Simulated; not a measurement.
# Phonons of TlBr, coloured by their Grüneisen parameters

TlBr, cubic, space group Fm3̄m (No. 225); a = 6.422 Å. Phonons computed with LDA by linear response on a 4 × 4 × 4 mesh of wavevectors (a plane-wave cutoff of 420 eV and 8 × 8 × 8 k-points).

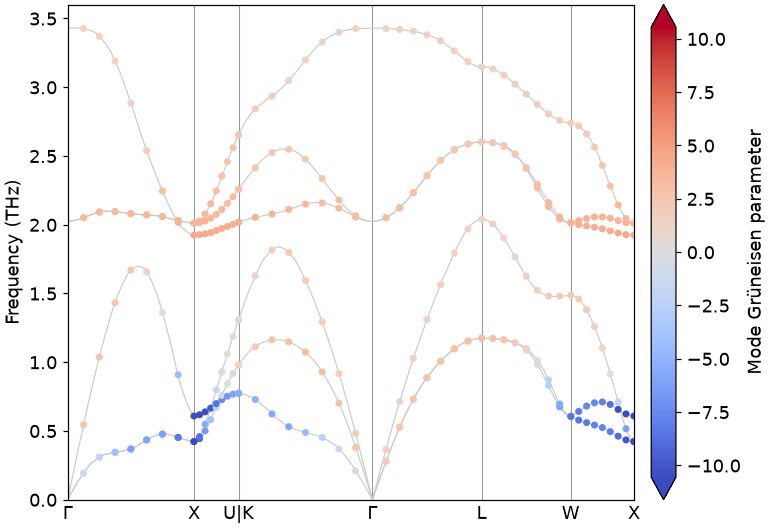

The Grüneisen parameter of a mode, −d ln ω / d ln V, tells how its frequency responds to a change of volume; here it comes from phonons at 98.5 and 101.5 % of the volume. Apart from Γ itself it runs on this path from −12.62 (at X, 0.61 THz) to 4.33 (at X, 1.92 THz). 25 % of the points are negative: these modes stiffen as the crystal expands, and where they dominate, at low temperature, they can make it contract on heating.

TlBr normally takes another structure (Pm3̄m).

Cost of the run (DFPT phonons, LDA, TlBr, 2 atoms, k-mesh 8×8×8, cutoff 420 eV, q-mesh 4×4×4): 3.3 min of wall time on 2 threads of Arm Neoverse V1, shared host.
